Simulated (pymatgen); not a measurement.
# X-ray and neutron powder patterns of Sb₂O₃

Sb₂O₃ in the orthorhombic space group Pmmn, a = 3.354 Å, b = 13.273 Å and c = 4.029 Å (computed by DFT). The two patterns below are simulations from the same structure, for Cu Kα radiation (1.5418 Å) and neutrons of 1.494 Å (without magnetic scattering). The axis d doesn’t depend on the wavelength, so lines of the same planes stand at the same place.

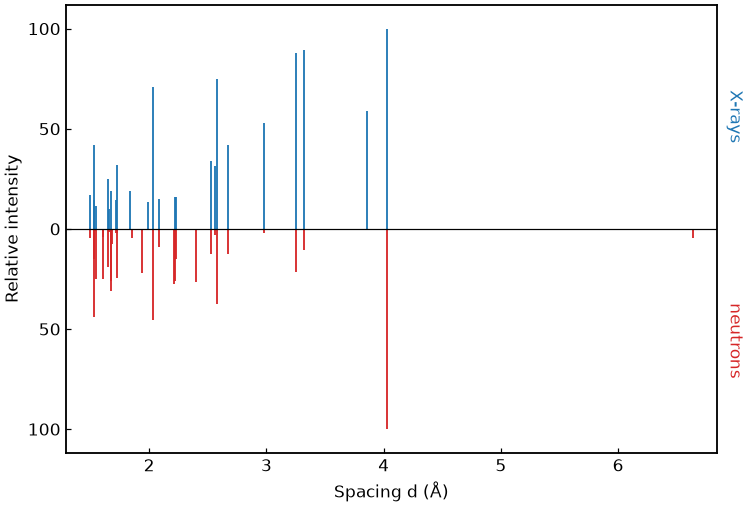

(001), at d = 4.029 Å, is the strongest line with both in the range shown. (040) goes from 89 % with X-rays to 11 % with neutrons. X-rays scatter from electrons, so Sb with 51 of them outweighs O with 8, and the atoms' scattering falls off towards small d. Neutrons scatter from nuclei, without such a fall-off, and with scattering lengths that have nothing to do with the number of electrons: 5.6 fm for Sb and 5.8 fm for O. The X-ray pattern was computed with the atoms at rest, the neutron pattern with B factors of 0.9 to 1.9 Å². Both patterns are scaled to their strongest line in the range shown, and some weak lines are left out. Whether Sb₂O₃ takes this structure at room conditions isn't tested here.

What the underlying runs cost (pymatgen, Sb2O3), all on 1 thread of Arm Neoverse V1, shared host:

| run | wall time |
| --- | --- |
| X-ray powder pattern | 1.5 s |
| neutron powder pattern | 1.5 s |
